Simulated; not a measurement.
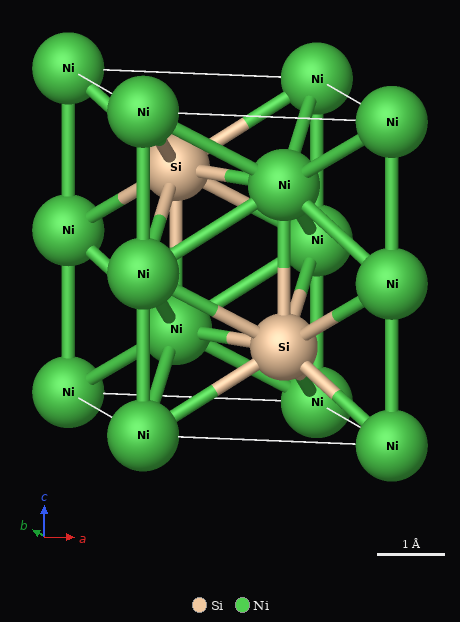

**Figure 1.** The input geometry (ball-and-stick view of the cell of the calculation, seen slightly off an axis).

**Single-point calculation, with input and output: Ni$_{2}$Si (charge −0.1)**

Ni$_{2}$Si (6 atoms in the cell, total charge −0.1), computed with DFT PBE, scalar-relativistic, plane waves, PAW, spin-polarised.

The structure derives from an entry of the Crystallography Open Database.

Log
```
band count auto-derived: 51 (N_el = 80.1; filled up to band 41; 49 by the electrons, moments and atoms)
Engine: dft, x86_64-unknown-linux-gnu
Pseudopotentials: kind: paw
Pseudopotential: Si, paw, valence charge 4, recommended cutoff 420 eV (normal), Si.paw
Pseudopotential: Ni, paw, valence charge 18, recommended cutoff 420 eV (normal), Ni.paw
Functional definition: PBE
  parameter kappa = 0.804
  parameter beta = 0.06672455060314922
  exchange = pbe_x(kappa = kappa, mu = beta*pi^2/3)
  correlation = pbe_c(beta = beta)
Crystal: 6 atoms, lattice volume = 63.055 Å³
Basis set: ecut = 500 eV, 1585 PW (Γ), exchange–correlation on 60×60×80 points (8 copies of the dense FFT grid, shifted against one another)
Bands: 51, of which v1, the nominal top of the filled ones, is band 40 counted from 1 (39 counted from 0)
Symmetry: 24 space group operations
Space group: P63/mmc (ITA 194), of the structure as read, at distance tolerance 4.0e-5 Å
k-points: 95 of 1152
Non-local potential: Si, projectors of the file, l = 0: 2, l = 1: 2, l = 2: 2
Non-local potential: Ni, projectors of the file, l = 0: 3, l = 1: 2, l = 2: 3, l = 3: 1
PAW form: soft (Blöchl's): semilocal exchange-correlation on the pseudo side does not see the compensation charge
PAW one-centre angular grid: Si, 110 points (default); XC on 64 Gauss nodes
PAW one-centre angular grid: Ni, 590 points (default); XC on 64 Gauss nodes
Initial density: superposition of atomic densities (chi_scale 0.1, normalization cell, long waves kept (reshape's long-wave potential 0.00 eV rms))
Initial wavefunctions: pseudopotential atomic-orbital guess
Functional: x = pbe(κ = 0.804, μ = 0.2195149727645171), c = pbe(β = 0.06672455060314922)
SCF iter   1: F=—  HF=-24632.122763 eV  |F-HF|=—  |Δ(HF+E_count)|=         —  Δρ=3.38e-2 (↑3.38e-2 ↓3.38e-2)  dr2=2.70e0  dr2_m=0.00e0  M=0.000 μB ∫|m|=0.000 μB  β_m=0.30  ethr=3.10e-3  ⟨swp⟩=6.3  Hψ=18004  notcnv=0  defer=7
preconditioner: auto → Kerker (q_TF=auto, 2.839 Å⁻¹)  [metal: Δε(μ)=0.003 eV  Ē_g=9.146 eV  σ=0.050 eV  W_gap=0.03  n_scr=22 (ndim 8)  ℏωp=32.4 eV  f_vac=0.000  D(μ)=3.00/eV (n_scr^D=22)]
spin=Collinear: Kerker preconditioning applied to the charge; magnetization (m = ρ↑ − ρ↓) channel mixes plain (no charge-response kernel on spin).
SCF iter   2: F=—  HF=-24629.158726 eV  |F-HF|=—  |Δ(HF+E_count)|=    2.96e0  Δρ=1.02e-1 (↑8.15e-2 ↓1.02e-1)  dr2=4.61e-1  dr2_m=4.74e0  M=3.614 μB ∫|m|=3.614 μB  ethr=3.10e-3  ⟨swp⟩=2.2  Hψ=6252  notcnv=0  defer=413
Mixer restart at iter 2: flushing history
SCF iter   3: F=—  HF=-24631.495624 eV  |F-HF|=—  |Δ(HF+E_count)|=         —  Δρ=5.71e-2 (↑5.45e-2 ↓5.71e-2)  dr2=6.11e-1  dr2_m=1.68e0  M=0.981 μB ∫|m|=1.064 μB  β_m=0.30  ethr=5.75e-4  ⟨swp⟩=3.6  Hψ=16907  notcnv=0  defer=808
SCF iter   4: F=—  HF=-24631.541031 eV  |F-HF|=—  |Δ(HF+E_count)|=   4.54e-2  Δρ=4.93e-2 (↑3.97e-2 ↓4.93e-2)  dr2=5.05e-1  dr2_m=1.07e0  M=0.818 μB ∫|m|=0.903 μB  β_m=0.60  ethr=5.75e-4  ⟨swp⟩=2.0  Hψ=11837  notcnv=0  defer=839
SCF iter   5: F=—  HF=-24631.879056 eV  |F-HF|=—  |Δ(HF+E_count)|=   3.38e-1  Δρ=4.39e-2 (↑4.39e-2 ↓3.87e-2)  dr2=2.54e0  dr2_m=5.78e-2  M=0.270 μB ∫|m|=0.346 μB  β_m=0.44  ethr=5.75e-4  ⟨swp⟩=3.1  Hψ=16749  notcnv=0  defer=839
SCF iter   6: F=—  HF=-24631.584491 eV  |F-HF|=—  |Δ(HF+E_count)|=   2.95e-1  Δρ=1.57e-2 (↑1.57e-2 ↓6.56e-3)  dr2=1.91e-1  dr2_m=1.47e-2  M=0.124 μB ∫|m|=0.229 μB  β_m=0.38  ethr=5.75e-4  ⟨swp⟩=3.0  Hψ=20526  notcnv=0  defer=811
SCF iter   7: F=—  HF=-24631.572169 eV  |F-HF|=—  |Δ(HF+E_count)|=   1.23e-2  Δρ=6.29e-3 (↑6.29e-3 ↓5.85e-3)  dr2=1.69e-2  dr2_m=1.41e-2  M=0.105 μB ∫|m|=0.204 μB  β_m=0.69  ethr=2.39e-4  ⟨swp⟩=2.5  Hψ=11417  notcnv=0  defer=811
SCF iter   8: F=—  HF=-24631.588615 eV  |F-HF|=—  |Δ(HF+E_count)|=   1.64e-2  Δρ=6.29e-3 (↑6.29e-3 ↓4.29e-3)  dr2=3.66e-2  dr2_m=3.52e-3  M=0.052 μB ∫|m|=0.098 μB  β_m=0.84  ethr=2.11e-5  ⟨swp⟩=2.1  Hψ=15467  notcnv=0  defer=811
SCF iter   9: F=—  HF=-24631.585985 eV  |F-HF|=—  |Δ(HF+E_count)|=   2.63e-3  Δρ=1.69e-3 (↑1.69e-3 ↓8.21e-4)  dr2=2.95e-3  dr2_m=1.21e-4  M=0.006 μB ∫|m|=0.014 μB  β_m=0.86  ethr=2.11e-5  ⟨swp⟩=2.0  Hψ=13975  notcnv=0  defer=811
Mixer restart at iter 9: flushing history
SCF iter  10: F=—  HF=-24631.586250 eV  |F-HF|=—  |Δ(HF+E_count)|=         —  Δρ=7.69e-4 (↑7.69e-4 ↓7.69e-4)  dr2=8.06e-4  dr2_m=0.00e0  M=0.000 μB ∫|m|=0.000 μB  β_m=0.86  ethr=3.69e-6  ⟨swp⟩=4.1  Hψ=8996  notcnv=0  defer=394
SCF iter  11: F=—  HF=-24631.586586 eV  |F-HF|=—  |Δ(HF+E_count)|=   3.36e-4  Δρ=1.27e-3 (↑1.27e-3 ↓1.27e-3)  dr2=2.36e-3  dr2_m=0.00e0  M=0.000 μB ∫|m|=0.000 μB  β_m=0.50  ethr=1.01e-6  ⟨swp⟩=2.0  Hψ=9833  notcnv=0  defer=405  recentre
SCF iter  12: F=—  HF=-24631.586158 eV  |F-HF|=—  |Δ(HF+E_count)|=   4.28e-4  Δρ=3.44e-4 (↑3.44e-4 ↓3.44e-4)  dr2=1.84e-4  dr2_m=0.00e0  M=0.000 μB ∫|m|=0.000 μB  β_m=0.56  ethr=1.01e-6  ⟨swp⟩=2.0  Hψ=7989  notcnv=0  defer=405
SCF iter  13: F=—  HF=-24631.586154 eV  |F-HF|=—  |Δ(HF+E_count)|=   4.78e-6  Δρ=3.73e-4 (↑3.73e-4 ↓3.73e-4)  dr2=2.46e-4  dr2_m=0.00e0  M=0.000 μB ∫|m|=0.000 μB  β_m=0.38  ethr=2.29e-7  ⟨swp⟩=2.0  Hψ=5778  notcnv=0  defer=405
SCF iter  14: F=—  HF=-24631.586131 eV  |F-HF|=—  |Δ(HF+E_count)|=   2.22e-5  Δρ=2.42e-5 (↑2.42e-5 ↓2.42e-5)  dr2=1.32e-6  dr2_m=0.00e0  M=0.000 μB ∫|m|=0.000 μB  β_m=0.69  ethr=2.29e-7  ⟨swp⟩=1.8  Hψ=5330  notcnv=0  defer=405
SCF iter  15: F=—  HF=-24631.586131 eV  |F-HF|=—  |Δ(HF+E_count)|=   3.57e-7  Δρ=2.32e-5 (↑2.32e-5 ↓2.32e-5)  dr2=1.08e-6  dr2_m=0.00e0  M=0.000 μB ∫|m|=0.000 μB  β_m=0.77  ethr=1.64e-9  ⟨swp⟩=2.0  Hψ=8172  notcnv=0  defer=405
SCF iter  16: F=-24631.586131 eV  HF=-24631.586131 eV  |F-HF|=1.58e-8  |Δ(HF+E_count)|=   2.21e-7  Δρ=6.55e-6 (↑6.55e-6 ↓6.55e-6)  dr2=5.85e-8  dr2_m=0.00e0  M=0.000 μB ∫|m|=0.000 μB  ethr=1.25e-10  ⟨swp⟩=9.2  Hψ=25231  notcnv=0
SCF 1 converged in 16 iterations: F = -24631.586131 eV  dr2 = 5.85e-8
  greatest PAW one-centre occupation: 1.001 electrons in one spin orbital (limit 2), on the Ni atom at site 5 (counted from 0), in its partial waves of l = 1
```

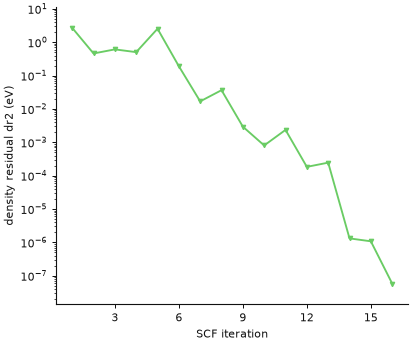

**Figure 2.** Convergence of the self-consistent field: density residual dr2 against the SCF iteration. The residual falls unevenly and jumps up by a factor of two or more 3 times on the way down.

```
SCF converged after 16 iterations
Magnetization: 0.0000 μB (40.0500 up, 40.0500 down)
Absolute magnetization: 0.0000 μB (∫|ρ↑−ρ↓|)
Spin contamination: 0.0000 ħ² per cell (⟨S²⟩ above its minimum at these occupations)
Per-site moments (μB) at R_I (Å): [(0.0, 0.9135701984498522), (0.0, 0.9135701984498522), (0.0, 1.0205250000000001), (0.0, 1.0205250000000001), (0.0, 0.9135701984498522), (0.0, 0.9135701984498522)]
Free energy (F): -24631.586131 eV
Harris-Foulkes:  -24631.586131 eV  (|F-HF|=1.58e-8)
Internal energy: -24631.582091 eV  (E = F + TS)
E sigma→0 (E₀):  -24631.584111 eV
Entropy (-TS):   -0.004040 eV (-0.673 meV/atom)
Fermi energy:    18.064918 eV
--- Per-component energies (eV) ---
  E_band       = -1083.053801
  E_kinetic    = 1235.839378
  E_local      = -15715.178405  (includes V_loc(G=0)·N_el)
  E_nonlocal   = 2601.568630
  E_hartree    = 6732.130313
  E_xc         = -459.315223
  E_vxc        = -544.155680  (∫ρ·V_xc dr)
  E_paw        = -7554.730815  (= ΣΔE_a)
  E_vpaw       = -2125.355094  (= ΣTr[D̂ρ^β])
  E_aug_tail   = 0.000864  (compensation charges beyond the density's cutoff)
  E_ewald      = -11471.896832
  E_smearing   = -0.004040  (= −TS)
  E_closure    = 0.000000  (closes the sum)
  E_deformation_potential = -2.699435  (in the stress; not in F)
  Σ components = -24631.586131   (vs F -24631.586131, Δ=0.00e0)
--- Forces (eV/Å), atoms counted from 1 ---
  atom   1  Si    -0.00000000    -0.00000000     0.00000000
  atom   2  Si     0.00000000    -0.00000000     0.00000000
  atom   3  Ni    -0.00000000     0.00000000    -0.00000000
  atom   4  Ni     0.00000000     0.00000000     0.00000000
  atom   5  Ni    -0.00000000     0.00000000     0.00000000
  atom   6  Ni     0.00000000    -0.00000000     0.00000000
  max |Σ_I F_I| component: 3.70e-17 eV/Å
--- Stress (GPa, compression-positive) ---
       11.587394       0.000000       0.000000
        0.000000      11.587394       0.000000
        0.000000       0.000000       6.830318
  P = ⅓ Tr σ = 10.0017 GPa (100.017 kbar)
--- Band table (eV; the first three rows and the last of 190) ---
  k-point 0 ↑: bands = ["-85.5705", "-85.5695", "-85.3041", "-85.2924", "-46.0539", "-46.0539", "-46.0496", "-46.0496", "-45.8842", "-45.8808", "-45.7947", "-45.7035", "-45.7035", "-45.6976", "-45.6976", "-45.6656", "5.0736", "9.5390", "11.2595", "12.7198", "12.7198", "13.9017", "13.9017", "14.0071", "14.1031", "14.1031", "14.6812", "14.6812", "15.9430", "15.9430", "16.1368", "16.5923", "16.5923", "16.6276", "16.6276", "16.7212", "17.4098", "17.4098", "18.1426", "20.8571", "20.8571", "20.9109", "21.0133", "21.0133", "21.3351", "22.3305", "22.3305", "23.8767", "26.3977", "26.3977", "27.3835"]
  k-point 1 ↑: bands = ["-85.5705", "-85.5695", "-85.3037", "-85.2928", "-46.0537", "-46.0537", "-46.0497", "-46.0497", "-45.8842", "-45.8810", "-45.7897", "-45.7033", "-45.7033", "-45.6979", "-45.6979", "-45.6705", "5.1684", "9.0525", "11.6901", "12.7407", "12.7407", "13.7265", "13.7265", "14.0206", "14.2550", "14.2550", "14.6754", "14.6754", "16.0053", "16.0053", "16.1056", "16.5897", "16.5897", "16.6271", "16.6271", "16.7632", "17.3589", "17.3589", "18.2767", "20.9140", "20.9583", "20.9583", "21.0363", "21.0363", "21.1768", "22.2247", "22.2247", "24.0452", "25.4863", "25.4863", "27.8282"]
  k-point 2 ↑: bands = ["-85.5703", "-85.5696", "-85.3024", "-85.2941", "-46.0532", "-46.0532", "-46.0502", "-46.0502", "-45.8841", "-45.8816", "-45.7755", "-45.7027", "-45.7027", "-45.6985", "-45.6985", "-45.6844", "5.4504", "8.1824", "12.4035", "12.8039", "12.8039", "13.4822", "13.4822", "14.0193", "14.4304", "14.4304", "14.6625", "14.6625", "16.0517", "16.1753", "16.1753", "16.5847", "16.5847", "16.6264", "16.6264", "16.7320", "17.2135", "17.2135", "18.8068", "20.8585", "20.9610", "21.1078", "21.1078", "21.2589", "21.2589", "21.9733", "21.9733", "24.2776", "24.3416", "24.3416", "26.7493"]
  k-point 94 ↓: bands = ["-85.5696", "-85.5696", "-85.2986", "-85.2986", "-46.0547", "-46.0547", "-46.0525", "-46.0525", "-45.8869", "-45.8869", "-45.7280", "-45.7280", "-45.7043", "-45.7043", "-45.6929", "-45.6929", "9.0214", "9.0214", "11.1355", "11.1355", "11.9396", "11.9396", "13.9744", "13.9744", "14.7397", "14.7397", "15.0647", "15.0647", "15.4213", "15.4213", "15.6665", "15.6665", "16.3158", "16.3158", "16.6260", "16.6260", "16.6837", "16.6837", "16.8500", "16.8500", "17.8371", "17.8371", "23.5306", "23.5306", "24.1331", "24.1331", "26.0478", "26.0478", "26.9012", "26.9012", "26.9353"]
--- Löwdin populations: 6 sites ---
  site symbol       q [e]    m [muB]
     0     Si      4.4482     0.0000
     1     Si      4.4482     0.0000
     2     Ni     17.5597     0.0000
     3     Ni     17.5597     0.0000
     4     Ni     17.5970     0.0000
     5     Ni     17.5970     0.0000
  spilling = 0.011114 (of n_electrons = 80.100000)
--- Bader charges: 6 sites ---
  site symbol  charge [e]  shift [e]    m [muB]
     0     Si      0.6255     0.0012     0.0000
     1     Si      0.6255     0.0012     0.0000
     2     Ni     -0.0647     0.0023     0.0000
     3     Ni     -0.0647     0.0023     0.0000
     4     Ni     -0.6108     0.0011     0.0000
     5     Ni     -0.6109     0.0011     0.0000
  estimated error of the sums over rays = 9.6e-4 e
```

The run was set up as follows.

Input file
```yaml
crystal:
  lattice:
    - [3.836, 0.0, 0.0]
    - [-1.918, 3.3220734489, 0.0]
    - [0.0, 0.0, 4.948]
  atoms:
    - { symbol: Si, position: [0.3333333333, 0.6666666667, 0.75] }
    - { symbol: Si, position: [0.6666666667, 0.3333333333, 0.25] }
    - { symbol: Ni, position: [0.0, 0.0, 0.0] }
    - { symbol: Ni, position: [0.0, 0.0, 0.5] }
    - { symbol: Ni, position: [0.3333333333, 0.6666666667, 0.25] }
    - { symbol: Ni, position: [0.6666666667, 0.3333333333, 0.75] }
magnetization:
  spin_polarized: true
total_charge: -0.1
basis:
  ecutwfc: 500
  fft_grid_basis: typed
kpoints:
  mp_grid: { grid: [12, 12, 8] }
hamiltonian:
  xc: pbe
scf:
  occupations: { method: gaussian, width: 0.05 }
output:
  forces: true
  stress: true
  eigenvalues: true
  bader: true
  write_density: true
  volumetric_format: npy
  populations: true
```

Launched with:
```bash
dft run input.yaml --threads 2 --pin off --max-ram 4096MiB --backend cpu --events-out ev --progress --plain --runs-dir out
```

Summary

| quantity | value |
| --- | --- |
| outcome | converged |
| space group (tolerance 0.01 Å) | P6₃/mmc (194) |
| electrons treated | 80.100 |
| free energy | −24631.5861 eV |
| Fermi energy | 18.065 eV |
| gap on the k-point mesh | none (metallic) |
| net moment of the cell | 0.00 μB |
| integrated absolute moment | 0.00 μB |
| pressure | 10.00 GPa |
| largest force (length of the vector) | under 0.001 eV/Å |
| hardware | 2 threads of Intel Xeon (Granite Rapids), 32 GiB of memory available, shared host |
| wall time | 34 s (CPU time 66 s) |
| peak memory | 0.76 GiB |

Notes

Warnings of the run: spin is on but no starting moments are given.
